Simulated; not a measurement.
# Geometry relaxation, with input and output: C$_{2}$H$_{6}$Ge

- system: C$_{2}$H$_{6}$Ge, SMILES C#C.[GeH4]
- method: RKS PBE-D4/def2-SVP

Figures and captions count atoms from 1; the log counts them from 0 in places.

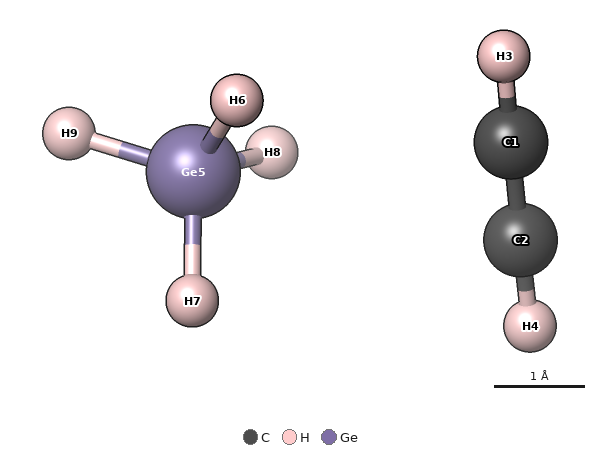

**Figure 1.** The input geometry (ball-and-stick view, seen at a tilt; atoms are numbered from 1 in the order of the input). Sticks mark near contacts. Bond lengths as drawn: C–C 1.20 Å, C–H 1.05 Å and Ge–H 1.48 to 1.49 Å.

Input
```yaml
crystal:
  periodic: [false, false, false]
  atoms:
    - {symbol: C, position_ang: [0.135100, 0.604200, -1.955100]}
    - {symbol: C, position_ang: [-0.142400, -0.552100, -2.080600]}
    - {symbol: H, position_ang: [0.378800, 1.621700, -1.857400]}
    - {symbol: H, position_ang: [-0.387400, -1.566300, -2.202200]}
    - {symbol: Ge, position_ang: [0.000600, -0.020700, 1.611300]}
    - {symbol: H, position_ang: [0.908000, 1.005500, 1.046800]}
    - {symbol: H, position_ang: [0.624100, -1.359900, 1.474300]}
    - {symbol: H, position_ang: [-1.301600, 0.001500, 0.907500]}
    - {symbol: H, position_ang: [-0.215100, 0.266200, 3.055500]}
basis:
  gaussian: {orbitals: def2-SVP}
hamiltonian: {xc: pbe, dispersion: d4}
relax: {f_tol: 0.03, max_steps: 250}
```

Hardware: 4 threads of Arm Neoverse V1, 23 GiB of memory available, shared host.

Run as:
```bash
dft run in.yaml --threads 4 --pin off --events-out ev --progress --plain --max-ram 9574MiB
```

The program's output
```
Functional definition: PBE
  name "PBE"
  cite "Perdew, Burke & Ernzerhof, Phys. Rev. Lett. 77, 3865 (1996) doi:10.1103/PhysRevLett.77.3865"
  parent pbe
  parameter kappa = 0.804
  parameter beta = 0.06672455060314922
  exchange = pbe_x(kappa = kappa, mu = beta*pi^2/3)
  correlation = pbe_c(beta = beta)
1015 factors; their error is unknown
mean field evaluation 1: about -58661.1154 eV, gradient 4.5e1 eV
mean field evaluation 2: about -58659.8357 eV, gradient 5.2e1 eV
mean field evaluation 4: about -58666.3631 eV, gradient 1.2e0 eV
mean field evaluation 8: about -58666.3212 eV, gradient 7.8e-2 eV
mean field -58666.32121895 eV, -2155.9475393358 hartree, gradient 4.3e-5 eV, S^2 0.000000; 0 other end points of the search recorded, 0 dependent functions left out
the calculation of the forces begins
reference -58666.32125561 eV, -2155.9475406830 hartree; 25, 25 occupied and 65, 65 virtual orbitals, 1015 factors
relax step   1: F+E_penalty+E_count = -58666.44360997 eV  Δ(F+E_penalty+E_count) = +0.000e0 eV  max|allowed force component| = 1.292e0 eV/Å  Δτ_max = 0.0000 Å  (23 SCF iters, accepted)
these checks for a lower state are left out or cut short: starts, cluster_reference, orbital_swaps, neighbouring_geometries, increment
1015 factors; their error is unknown
mean field evaluation 16: about -58666.5918 eV, gradient 3.1e-2 eV
mean field -58666.54674985 eV, -2155.9558274434 hartree, gradient 9.4e-6 eV, S^2 0.000000; 0 other end points of the search recorded, 0 dependent functions left out
the calculation of the forces begins
reference -58666.54678773 eV, -2155.9558288354 hartree; 25, 25 occupied and 65, 65 virtual orbitals, 1015 factors
relax step   2: F+E_penalty+E_count = -58666.65840931 eV  Δ(F+E_penalty+E_count) = -2.148e-1 eV  max|allowed force component| = 3.081e-1 eV/Å  Δτ_max = 0.1760 Å  (26 SCF iters, accepted)
these checks for a lower state are left out or cut short: starts, cluster_reference, orbital_swaps, neighbouring_geometries, increment
1015 factors; their error is unknown
mean field -58666.55468326 eV, -2155.9561189909 hartree, gradient 9.6e-6 eV, S^2 0.000000; 0 other end points of the search recorded, 0 dependent functions left out
the calculation of the forces begins
reference -58666.55472086 eV, -2155.9561203727 hartree; 25, 25 occupied and 65, 65 virtual orbitals, 1015 factors
relax step   3: F+E_penalty+E_count = -58666.66984234 eV  Δ(F+E_penalty+E_count) = -1.143e-2 eV  max|allowed force component| = 2.312e-2 eV/Å  Δτ_max = 0.0556 Å  (26 SCF iters, accepted)
these checks for a lower state are left out or cut short: starts, cluster_reference, orbital_swaps, neighbouring_geometries, increment
1015 factors; their error is unknown
mean field evaluation 32: about -58666.5556 eV, gradient 1.0e-5 eV
mean field -58666.55560763 eV, -2155.9561529607 hartree, gradient 9.3e-6 eV, S^2 0.000000; 0 other end points of the search recorded, 0 dependent functions left out
the calculation of the forces begins
reference -58666.55564512 eV, -2155.9561543385 hartree; 25, 25 occupied and 65, 65 virtual orbitals, 1015 factors
relax step   4: F+E_penalty+E_count = -58666.67110986 eV  Δ(F+E_penalty+E_count) = -1.268e-3 eV  max|allowed force component| = 1.997e-2 eV/Å  Δτ_max = 0.0418 Å  (26 SCF iters, accepted)
these checks for a lower state are left out or cut short: starts, cluster_reference, orbital_swaps, neighbouring_geometries, increment
1015 factors; their error is unknown
mean field -58666.55540764 eV, -2155.9561456112 hartree, gradient 2.0e-5 eV, S^2 0.000000; 0 other end points of the search recorded, 0 dependent functions left out
the calculation of the forces begins
reference -58666.55544455 eV, -2155.9561469677 hartree; 25, 25 occupied and 65, 65 virtual orbitals, 1015 factors
relax step   5: F+E_penalty+E_count = -58666.67289947 eV  Δ(F+E_penalty+E_count) = -1.790e-3 eV  max|allowed force component| = 2.064e-1 eV/Å  Δτ_max = 0.1955 Å  (26 SCF iters, accepted)
these checks for a lower state are left out or cut short: starts, cluster_reference, orbital_swaps, neighbouring_geometries, increment
1015 factors; their error is unknown
mean field -58666.55860131 eV, -2155.9562629763 hartree, gradient 9.1e-6 eV, S^2 0.000000; 0 other end points of the search recorded, 0 dependent functions left out
the calculation of the forces begins
reference -58666.55863822 eV, -2155.9562643328 hartree; 25, 25 occupied and 65, 65 virtual orbitals, 1015 factors
relax step   6: F+E_penalty+E_count = -58666.67612810 eV  Δ(F+E_penalty+E_count) = -3.229e-3 eV  max|allowed force component| = 6.409e-2 eV/Å  Δτ_max = 0.0155 Å  (26 SCF iters, accepted)
these checks for a lower state are left out or cut short: starts, cluster_reference, orbital_swaps, neighbouring_geometries, increment
1015 factors; their error is unknown
mean field -58666.55925877 eV, -2155.9562871378 hartree, gradient 9.1e-6 eV, S^2 0.000000; 0 other end points of the search recorded, 0 dependent functions left out
the calculation of the forces begins
reference -58666.55929559 eV, -2155.9562884909 hartree; 25, 25 occupied and 65, 65 virtual orbitals, 1015 factors
relax step   7: F+E_penalty+E_count = -58666.67745940 eV  Δ(F+E_penalty+E_count) = -1.331e-3 eV  max|allowed force component| = 3.000e-2 eV/Å  Δτ_max = 0.0468 Å  (25 SCF iters, accepted)
these checks for a lower state are left out or cut short: starts, cluster_reference, orbital_swaps, neighbouring_geometries, increment
1015 factors; their error is unknown
mean field -58666.55869669 eV, -2155.9562664818 hartree, gradient 1.1e-5 eV, S^2 0.000000; 0 other end points of the search recorded, 0 dependent functions left out
the calculation of the forces begins
reference -58666.55873344 eV, -2155.9562678322 hartree; 25, 25 occupied and 65, 65 virtual orbitals, 1015 factors
relax step   8: F+E_penalty+E_count = -58666.67805216 eV  Δ(F+E_penalty+E_count) = -5.928e-4 eV  max|allowed force component| = 6.872e-2 eV/Å  Δτ_max = 0.0885 Å  (24 SCF iters, accepted)
these checks for a lower state are left out or cut short: starts, cluster_reference, orbital_swaps, neighbouring_geometries, increment
1015 factors; their error is unknown
mean field evaluation 64: about -58666.6022 eV, gradient 9.9e-1 eV
mean field -58666.55921523 eV, -2155.9562855376 hartree, gradient 9.5e-6 eV, S^2 0.000000; 0 other end points of the search recorded, 0 dependent functions left out
the calculation of the forces begins
reference -58666.55925201 eV, -2155.9562868891 hartree; 25, 25 occupied and 65, 65 virtual orbitals, 1015 factors
relax step   9: F+E_penalty+E_count = -58666.67820476 eV  Δ(F+E_penalty+E_count) = -1.526e-4 eV  max|allowed force component| = 3.485e-2 eV/Å  Δτ_max = 0.0287 Å  (26 SCF iters, accepted)
these checks for a lower state are left out or cut short: starts, cluster_reference, orbital_swaps, neighbouring_geometries, increment
1015 factors; their error is unknown
mean field -58666.55950860 eV, -2155.9562963186 hartree, gradient 9.6e-6 eV, S^2 0.000000; 0 other end points of the search recorded, 0 dependent functions left out
the calculation of the forces begins
reference -58666.55954538 eV, -2155.9562976703 hartree; 25, 25 occupied and 65, 65 virtual orbitals, 1015 factors
relax step  10: F+E_penalty+E_count = -58666.67827814 eV  Δ(F+E_penalty+E_count) = -7.337e-5 eV  max|allowed force component| = 1.137e-2 eV/Å  Δτ_max = 0.0292 Å  (25 SCF iters, accepted)
```

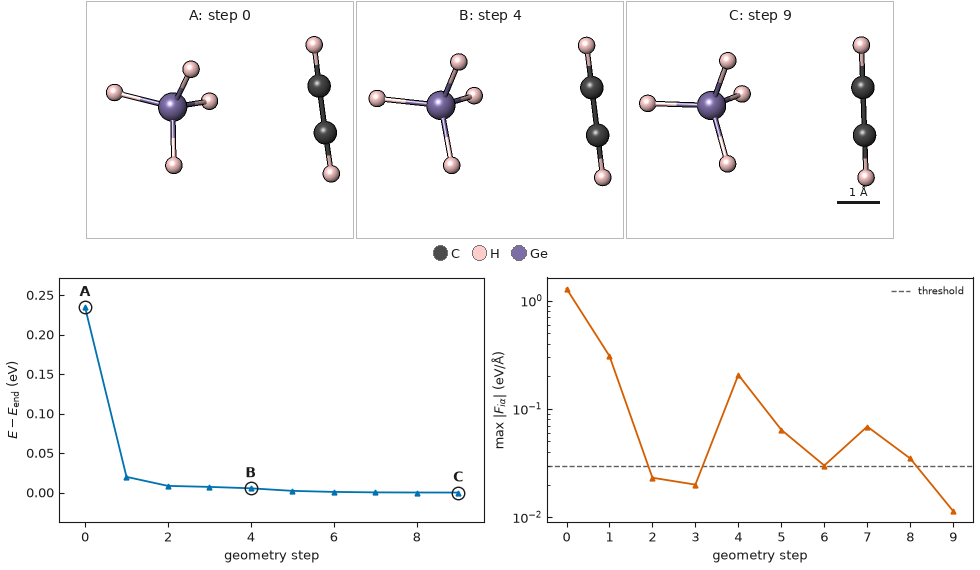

**Figure 2.** Frames of the relaxation (ball-and-stick view, seen at a tilt) above the curves, on which the letters mark them (the first geometry is step 0 here and step 1 in the log).

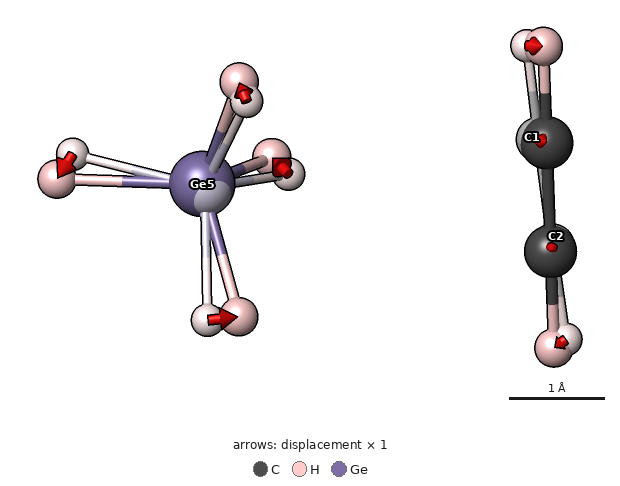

**Figure 3.** Start (faint) and end (solid) with the displacements as red arrows, at true length (ball-and-stick view, seen at a tilt). The two geometries are laid on each other by the best rigid fit. H7 moves most after the best rigid fit: 0.33 Å. Largest moves by element: H 0.33 Å, C 0.13 Å, Ge 0.07 Å. Distances before and after: Ge5–H6 1.482 → 1.548 Å, Ge5–H9 1.488 → 1.551 Å, C1–H3 1.051 → 1.082 Å, C1–C2 1.196 → 1.220 Å. After 9 geometry steps the energy has fallen by 0.235 eV. The largest force component goes from 1.3 to 0.011 eV/Å. (Atoms are counted from 1 in the order of the input.)

```
1015 factors; their error is unknown
mean field -58666.55950860 eV, -2155.9562963186 hartree, gradient 9.5e-6 eV, S^2 0.000000; 1 other end points of the search recorded, 0 dependent functions left out
the calculation of the forces begins
reference -58666.55954538 eV, -2155.9562976703 hartree; 25, 25 occupied and 65, 65 virtual orbitals, 1015 factors
Total energy: -58666.67831492 eV, -2155.9606623704 hartree
Atom 0 at     0.209987     0.579041    -2.057291 Å, force    -0.002952    -0.010239     0.001566 eV/Å
Atom 1 at    -0.082964    -0.605485    -2.070315 Å, force     0.002280     0.011372    -0.000281 eV/Å
Atom 2 at     0.469717     1.629200    -2.044440 Å, force    -0.002108    -0.009325    -0.001308 eV/Å
Atom 3 at    -0.342750    -1.655643    -2.082304 Å, force     0.002503     0.009076     0.001289 eV/Å
Atom 4 at    -0.052295     0.009650     1.646175 Å, force     0.002391     0.009366    -0.006850 eV/Å
Atom 5 at     0.803964     1.196976     1.143914 Å, force     0.003877     0.000004     0.001546 eV/Å
Atom 6 at     0.563568    -1.320030     1.151013 Å, force     0.001762    -0.007449    -0.004061 eV/Å
Atom 7 at    -1.498465     0.150577     1.116305 Å, force    -0.004137    -0.004245     0.002354 eV/Å
Atom 8 at    -0.070663     0.015814     3.197044 Å, force    -0.003615     0.001440     0.005744 eV/Å
Dipole moment:    -0.002232    -0.002335    -0.070066 e Å
```

Trajectory as extended XYZ (Å, eV, eV/Å), 10 frames, from step=1 to step=10
```
9
Properties=species:S:1:pos:R:3:forces:R:3 step=1 energy=-58666.44361
C     0.1351    0.6042   -1.9551    0.3222   1.2922   0.0874
C    -0.1424   -0.5521   -2.0806   -0.2987  -1.2821  -0.1714
H     0.3788    1.6217   -1.8574    0.2941   1.2277   0.1449
H    -0.3874   -1.5663   -2.2022   -0.3015  -1.2508  -0.1218
Ge    0.0006   -0.0207    1.6113   -0.0230  -0.0065   0.0933
H     0.9080    1.0055    1.0468    0.7461   0.8657  -0.4715
H     0.6241   -1.3599    1.4743    0.5102  -1.0946  -0.1360
H    -1.3016    0.0015    0.9075   -1.0858   0.0329  -0.5692
H    -0.2151    0.2662    3.0555   -0.1636   0.2155   1.1442
9
Properties=species:S:1:pos:R:3:forces:R:3 step=2 energy=-58666.65841
C     0.1432    0.6181   -2.1127   -0.0694  -0.3081  -0.0383
C    -0.1410   -0.5630   -2.2299    0.0745   0.3077   0.0269
H     0.3927    1.6593   -2.0181    0.0633   0.2562   0.0418
H    -0.3929   -1.6018   -2.3412   -0.0618  -0.2642  -0.0116
Ge   -0.0030   -0.0224    1.7362    0.0105  -0.0079   0.0147
H     0.9267    1.0439    1.1494    0.1566   0.1990  -0.1052
H     0.6414   -1.4034    1.5677    0.1010  -0.2278  -0.0319
H    -1.3528    0.0091    1.0174   -0.2492   0.0120  -0.1285
H    -0.2143    0.2603    3.2314   -0.0256   0.0330   0.2321
9
Properties=species:S:1:pos:R:3:forces:R:3 step=3 energy=-58666.66984
C     0.1462    0.6143   -2.0599    0.0001  -0.0231  -0.0190
C    -0.1390   -0.5663   -2.1772    0.0065   0.0196  -0.0074
H     0.3981    1.6618   -1.9628    0.0004  -0.0055   0.0138
H    -0.3935   -1.6118   -2.2877    0.0018  -0.0006   0.0140
Ge   -0.0041   -0.0193    1.6921   -0.0091   0.0014  -0.0002
H     0.9284    1.0661    1.1022   -0.0033  -0.0001   0.0042
H     0.6447   -1.4139    1.5136    0.0011   0.0064  -0.0195
H    -1.3730    0.0172    0.9743   -0.0010   0.0044   0.0108
H    -0.2076    0.2520    3.2054    0.0036  -0.0024   0.0033
9
Properties=species:S:1:pos:R:3:forces:R:3 step=4 energy=-58666.67111
C     0.1525    0.6071   -2.0545    0.0071   0.0108  -0.0114
C    -0.1342   -0.5729   -2.1719   -0.0020  -0.0135  -0.0071
H     0.4057    1.6545   -1.9554   -0.0022  -0.0177   0.0090
H    -0.3902   -1.6185   -2.2810    0.0050   0.0113   0.0123
Ge   -0.0096   -0.0142    1.6884    0.0048  -0.0032  -0.0067
H     0.9172    1.0799    1.1038   -0.0169   0.0014   0.0068
H     0.6422   -1.4036    1.4731   -0.0154   0.0200  -0.0008
H    -1.3885    0.0312    0.9889    0.0102   0.0068   0.0128
H    -0.1949    0.2366    3.2087    0.0092  -0.0158  -0.0149
9
Properties=species:S:1:pos:R:3:forces:R:3 step=5 energy=-58666.67290
C     0.1854    0.5702   -2.0290    0.0206   0.0892   0.0129
C    -0.1085   -0.6079   -2.1424   -0.0229  -0.0877   0.0005
H     0.4443    1.6162   -1.9252   -0.0048  -0.0342  -0.0107
H    -0.3713   -1.6534   -2.2413    0.0112   0.0304   0.0013
Ge   -0.0313    0.0156    1.6606    0.0077  -0.1099   0.0871
H     0.8454    1.1730    1.1116   -0.0328  -0.0552   0.0343
H     0.6133   -1.3560    1.2858   -0.0920   0.1934   0.0359
H    -1.4606    0.1146    1.0611    0.0974  -0.0155   0.0451
H    -0.1165    0.1279    3.2188    0.0157  -0.0105  -0.2064
9
Properties=species:S:1:pos:R:3:forces:R:3 step=6 energy=-58666.67613
C     0.1861    0.5734   -2.0321    0.0068   0.0315   0.0035
C    -0.1072   -0.6063   -2.1350   -0.0084  -0.0302   0.0025
H     0.4445    1.6201   -1.9397   -0.0018  -0.0201  -0.0046
H    -0.3690   -1.6523   -2.2263    0.0073   0.0162   0.0032
Ge   -0.0343    0.0132    1.6617    0.0187  -0.0429   0.0135
H     0.8493    1.1654    1.1207   -0.0288  -0.0097   0.0032
H     0.6057   -1.3472    1.2756   -0.0330   0.0618   0.0241
H    -1.4602    0.1075    1.0645    0.0375   0.0120   0.0187
H    -0.1148    0.1263    3.2108    0.0018  -0.0186  -0.0641
9
Properties=species:S:1:pos:R:3:forces:R:3 step=7 energy=-58666.67746
C     0.1930    0.5718   -2.0319   -0.0081  -0.0300  -0.0026
C    -0.1001   -0.6099   -2.1144    0.0070   0.0297   0.0046
H     0.4516    1.6192   -1.9579    0.0041   0.0083  -0.0015
H    -0.3609   -1.6568   -2.1880   -0.0002  -0.0092   0.0019
Ge   -0.0384    0.0141    1.6532   -0.0011   0.0007   0.0011
H     0.8320    1.1804    1.1257   -0.0013   0.0005  -0.0001
H     0.5922   -1.3349    1.2325   -0.0008   0.0019  -0.0044
H    -1.4701    0.1275    1.0795   -0.0005   0.0018   0.0022
H    -0.0995    0.0888    3.2016    0.0008  -0.0037  -0.0011
9
Properties=species:S:1:pos:R:3:forces:R:3 step=8 energy=-58666.67805
C     0.2062    0.5686   -2.0319   -0.0185  -0.0687  -0.0039
C    -0.0875   -0.6155   -2.0797    0.0161   0.0678   0.0016
H     0.4659    1.6177   -1.9879    0.0000  -0.0044  -0.0031
H    -0.3481   -1.6646   -2.1223    0.0029   0.0077   0.0020
Ge   -0.0494    0.0177    1.6395    0.0055  -0.0037   0.0094
H     0.8089    1.2032    1.1358   -0.0028   0.0023  -0.0006
H     0.5706   -1.3128    1.1495   -0.0037   0.0016   0.0069
H    -1.4949    0.1528    1.1053    0.0034   0.0011   0.0046
H    -0.0717    0.0329    3.1917   -0.0029  -0.0037  -0.0167
9
Properties=species:S:1:pos:R:3:forces:R:3 step=9 energy=-58666.67820
C     0.2084    0.5729   -2.0453   -0.0095  -0.0344  -0.0002
C    -0.0849   -0.6115   -2.0766    0.0081   0.0349   0.0004
H     0.4682    1.6227   -2.0161   -0.0014  -0.0082  -0.0024
H    -0.3451   -1.6612   -2.1048    0.0029   0.0096   0.0017
Ge   -0.0500    0.0147    1.6429   -0.0046   0.0016   0.0067
H     0.8058    1.2029    1.1414    0.0010  -0.0031   0.0004
H     0.5663   -1.3157    1.1494    0.0018  -0.0008  -0.0023
H    -1.4972    0.1532    1.1150   -0.0011  -0.0010  -0.0040
H    -0.0715    0.0222    3.1942    0.0029   0.0014  -0.0003
9
Properties=species:S:1:pos:R:3:forces:R:3 step=10 energy=-58666.67828
C     0.2100    0.5790   -2.0573   -0.0030  -0.0102   0.0016
C    -0.0830   -0.6055   -2.0703    0.0023   0.0114  -0.0003
H     0.4697    1.6292   -2.0444   -0.0021  -0.0093  -0.0013
H    -0.3427   -1.6556   -2.0823    0.0025   0.0091   0.0013
Ge   -0.0523    0.0097    1.6462    0.0024   0.0094  -0.0069
H     0.8040    1.1970    1.1439    0.0039   0.0000   0.0015
H     0.5636   -1.3200    1.1510    0.0018  -0.0074  -0.0041
H    -1.4985    0.1506    1.1163   -0.0041  -0.0042   0.0024
H    -0.0707    0.0158    3.1970   -0.0036   0.0014   0.0057
```

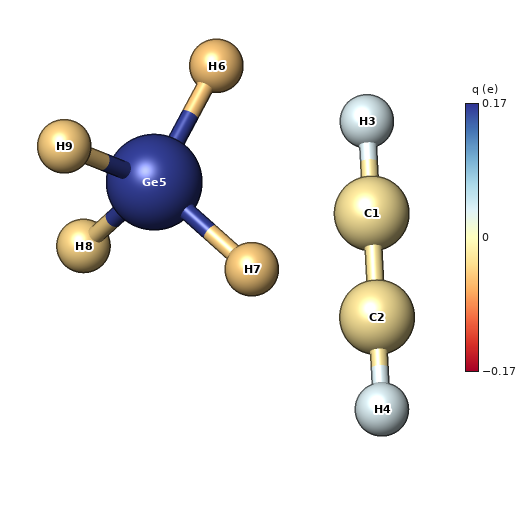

**Figure 4.** Mulliken charges, as the colour of each atom (ball-and-stick view, seen at a tilt; atoms are numbered from 1 in the order of the input; Mulliken charges depend strongly on the basis). By element: C −0.03 to −0.02, H −0.05 to +0.03 and Ge +0.16 e.

Key numbers

| quantity | value |
| --- | --- |
| outcome | converged |
| total energy | −58666.6783 eV |
| mean-field energy | −58666.5595 eV |
| dispersion energy | −0.1188 eV |
| SCF solution under orbital rotations | stable |
| largest force (length of the vector) at the end | 0.012 eV/Å |
| dipole moment | 0.34 D |
| wall time | 7 s (CPU time 25 s) |
| peak memory | 0.13 GiB |
